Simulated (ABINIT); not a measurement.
# Be2C (Fm-3m): G0W0 in ABINIT against the exchange cutoff, part 2 of 2

Aim: move the exchange cutoff of a G0W0 run on Be2C (Fm-3m) over a wide range.

ABINIT 10.8.3; PBE and many-body steps on it, plane waves. Known limits of the many-body steps: not at the basis limit; coarse k mesh.

So far. Step 2 (Screening, 4×4×4 mesh, 21 bands, screening to 130.6 eV): Local fields lower ε∞ by 9 %. On a Γ-centred mesh this coarse the value itself is usually too large, while a short band sum pulls it down.

The database entry behind the starting cell differs from later determinations by our own check (0.1 to 0.3 % short, probably kX units), so it need not match the best structure at ambient conditions.

## 5. 15.2 Ha

Level of this step: G0W0 on PBE, plane waves, norm-conserving pseudopotentials (ABINIT).

The self-energy is evaluated for the states that the input lists, and the levels follow from it, in one-shot runs by the linearised quasiparticle equation.

Input file run.abi:

```
acell 3*1.0 Angstrom
rprim 
  -0.000000000000 2.165000000000 2.165000000000
  2.165000000000 0.000000000000 2.165000000000
  2.165000000000 2.165000000000 -0.000000000000
ntypat 2
znucl 4 6
natom 3
typat 1 1 2
xred 
  0.250000000000 0.250000000000 0.250000000000
  0.750000000000 0.750000000000 0.750000000000
  0.000000000000 0.000000000000 0.000000000000
pp_dirpath "pseudos"
pseudos "Be.upf, C.upf"
ecut 38
ngkpt 4 4 4
nshiftk 1
shiftk 0 0 0
kptopt 1
chksymbreak 0
istwfk *1
occopt 1
irdwfk 1
optdriver 4
nband 21
gwcalctyp 0
ecutsigx 15.2
symsigma 1
nkptgw 2
kptgw 
  0.0000000000 0.0000000000 0.0000000000
  0.5000000000 0.5000000000 0.0000000000
bdgw 
  4 9
  5 8
ecuteps 4.8
irdscr 1
ppmodel 1
indata_prefix "in"
outdata_prefix "out"
tmpdata_prefix "tmp"
```

Command:

```bash
$ OMP_NUM_THREADS=1 mpirun -n 4 abinit run.abi > log
```

The log of the run:

```text
.Version 10.8.3 of ABINIT. v10.8.2 released Aug 2026.

 Symmetries : space group Fm -3 m (#225); Bravais cF (face-center cubic)
[... echo of the input left out ...]
== DATASET  1 ==================================================================
-   mpi_nproc: 4, omp_nthreads: 1 (-1 if OMP is not activated)

--- !DatasetInfo
iteration_state: {dtset: 1, }
dimensions: {natom: 3, nkpt: 8, mband: 21, nsppol: 1, nspinor: 1, nspden: 1, mpw: 1540, }
cutoff_energies: {ecut:  38.0, pawecutdg:  -1.0, }
[...]
Band     E0 <VxcDFT>   SigX SigC(E0)      Z dSigC/dE  Sig(E)    E-E0       E
[...]
7   9.189 -11.110  -6.713  -3.476   0.830  -0.205 -10.346   0.764   9.953
        8  13.803 -12.523  -6.716  -4.137   0.824  -0.214 -11.148   1.376  15.178

== END DATASET(S) ==============================================================
================================================================================

 -outvars: echo values of variables after computation  --------
           etotal      0.0000000000E+00
            nband          21
             nkpt           8
          spgroup         225
 [... the other variables as echoed above ...]

 Calculation completed.
```

It took 1.8 s on 4 MPI ranks of Arm Neoverse V2, shared host; peak memory 0.09 GiB.

This step gave:

```yaml
g0w0_gap_on_the_points_computed: 1.598 eV
starting_gap_on_the_mesh: 1.174 eV
k_of_the_valence_top: 0, 0, 0
k_of_the_conduction_bottom: 0.5, 0.5, 0
least_direct_g0w0_gap_on_the_computed_points: 5.154 eV
```

The gap on the mesh goes from 1.17 eV to 1.60 eV, a correction of +0.42 eV.

## 6. 26.6 Ha

Changes to run.abi since step 5:

```diff
@@ -27,3 +27,3 @@
 gwcalctyp 0
-ecutsigx 15.2
+ecutsigx 26.6
 symsigma 1
```

The log of the run:

```text
.Version 10.8.3 of ABINIT. v10.8.2 released Aug 2026.

 Symmetries : space group Fm -3 m (#225); Bravais cF (face-center cubic)
[... echo of the input left out ...]
== DATASET  1 ==================================================================
-   mpi_nproc: 4, omp_nthreads: 1 (-1 if OMP is not activated)

--- !DatasetInfo
iteration_state: {dtset: 1, }
dimensions: {natom: 3, nkpt: 8, mband: 21, nsppol: 1, nspinor: 1, nspden: 1, mpw: 1540, }
cutoff_energies: {ecut:  38.0, pawecutdg:  -1.0, }
[...]
Band     E0 <VxcDFT>   SigX SigC(E0)      Z dSigC/dE  Sig(E)    E-E0       E
[...]
7   9.189 -11.110  -6.719  -3.476   0.830  -0.205 -10.351   0.759   9.949
        8  13.803 -12.523  -6.863  -4.137   0.824  -0.214 -11.269   1.254  15.057

== END DATASET(S) ==============================================================
================================================================================

 -outvars: echo values of variables after computation  --------
           etotal      0.0000000000E+00
            nband          21
             nkpt           8
          spgroup         225
 [... the other variables as echoed above ...]

 Calculation completed.
```

Elapsed: 1.8 s, on 4 MPI ranks; peak memory 0.1 GiB.

This step gave:

- G0W0 gap on the points computed: 1.606 eV
- starting gap on the mesh: 1.174 eV
- k of the valence top: 0, 0, 0
- k of the conduction bottom: 0.5, 0.5, 0
- least direct G0W0 gap on the computed points: 5.143 eV

Against the run before, the gap moves by +0.008 eV.

## 7. 38 Ha

Changes to run.abi since step 6:

```diff
@@ -27,3 +27,3 @@
 gwcalctyp 0
-ecutsigx 26.6
+ecutsigx 38
 symsigma 1
```

The log of the run:

```text
.Version 10.8.3 of ABINIT. v10.8.2 released Aug 2026.

 Symmetries : space group Fm -3 m (#225); Bravais cF (face-center cubic)
[... echo of the input left out ...]
== DATASET  1 ==================================================================
-   mpi_nproc: 4, omp_nthreads: 1 (-1 if OMP is not activated)

--- !DatasetInfo
iteration_state: {dtset: 1, }
dimensions: {natom: 3, nkpt: 8, mband: 21, nsppol: 1, nspinor: 1, nspden: 1, mpw: 1540, }
cutoff_energies: {ecut:  38.0, pawecutdg:  -1.0, }
[...]
Band     E0 <VxcDFT>   SigX SigC(E0)      Z dSigC/dE  Sig(E)    E-E0       E
[...]
7   9.189 -11.110  -6.719  -3.476   0.830  -0.205 -10.351   0.759   9.948
        8  13.803 -12.523  -6.887  -4.137   0.824  -0.214 -11.288   1.235  15.037

== END DATASET(S) ==============================================================
================================================================================

 -outvars: echo values of variables after computation  --------
           etotal      0.0000000000E+00
            nband          21
             nkpt           8
          spgroup         225
 [... the other variables as echoed above ...]

 Calculation completed.
```

Elapsed: 1.9 s, on 4 MPI ranks; peak memory 0.12 GiB; 7.2 s of CPU time.

This step gave:

| Item | Value |
| --- | --- |
| G0W0 gap on the points computed | 1.606 eV |
| starting gap on the mesh | 1.174 eV |
| k of the valence top | 0, 0, 0 |
| k of the conduction bottom | 0.5, 0.5, 0 |
| least direct G0W0 gap on the computed points | 5.142 eV |

Against the run before, the gap moves by +0.000 eV.

## 8. Side by side

Times are wall times on 4 MPI ranks of Arm Neoverse V2, shared host, good to a factor of about two. A run's time includes the screening step that it read.

```
    run   mesh  bands  screening cutoff (eV)  DFT gap (eV)  gap on the mesh (eV)  direct (eV)  ε∞ used   time
 3.8 Ha  4×4×4     21                  130.6         1.174                 1.398        5.109     8.24  4.1 s
 7.6 Ha  4×4×4     21                  130.6         1.174                 1.544        5.176     8.24  4.1 s
15.2 Ha  4×4×4     21                  130.6         1.174                 1.598        5.154     8.24  4.1 s
26.6 Ha  4×4×4     21                  130.6         1.174                 1.606        5.143     8.24  4.2 s
  38 Ha  4×4×4     21                  130.6         1.174                 1.606        5.142     8.24  4.2 s
```

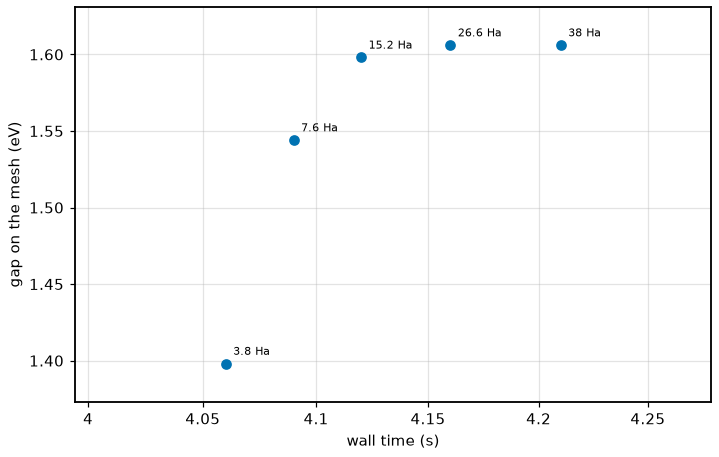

Result against wall time.

## 9. Results

| Quantity | Value |
| --- | --- |
| 3.8 Ha | 1.398 eV |
| 7.6 Ha | 1.544 eV |
| 15.2 Ha | 1.598 eV |
| 26.6 Ha | 1.606 eV |
| 38 Ha | 1.606 eV |
| known limits | not at the basis limit; coarse k mesh |

The setting moved: exchange cutoff. From 3.8 Ha to 38 Ha the gap moves by +0.21 eV. It holds to 0.03 eV from 15.2 Ha on. Bands and screening cutoff are coupled, so a series along one setting does not show full convergence. Below the screening cutoff the correlation part is cut too. Bands and cutoff are finite, so the gap is not at the basis limit. The miss can reach some tenths of an eV and take either sign; the mesh is an error of its own. In the G0W0 runs levels were corrected at 2 k points alone, so a gap called «on the mesh» is the least over those, and an edge elsewhere would be missed. The 4×4×4 mesh is coarse for this cell, which bears on the long-range parts of exchange and screening.

[Paths, hosts, dates, memory and timing lines, banners, echoed tables and standing remarks are left out of the program output.]

[Logs are printed without paths, hosts, clocks, repeated set-up lines and the standing remarks that a program may print on its own settings, such as how far it seeks lower states.]

[Runs of the session that timed out or met a known fault of the program may be left out.]

[Hosts, paths, dates, database ids (printed as entryN), source tags and the programs' standing remarks are cut or masked in the printed files.]

[G0W0 gaps are taken among the corrected bands and points alone; a level outside them can change the order at an edge.]

[Where the unnamed code stands beside ABINIT at settings called matched, ABINIT's density can come from a denser mesh and the files from another edition; pairs whose starting gaps differed by over 0.03 eV were left out, so agreement reads better than it is.]
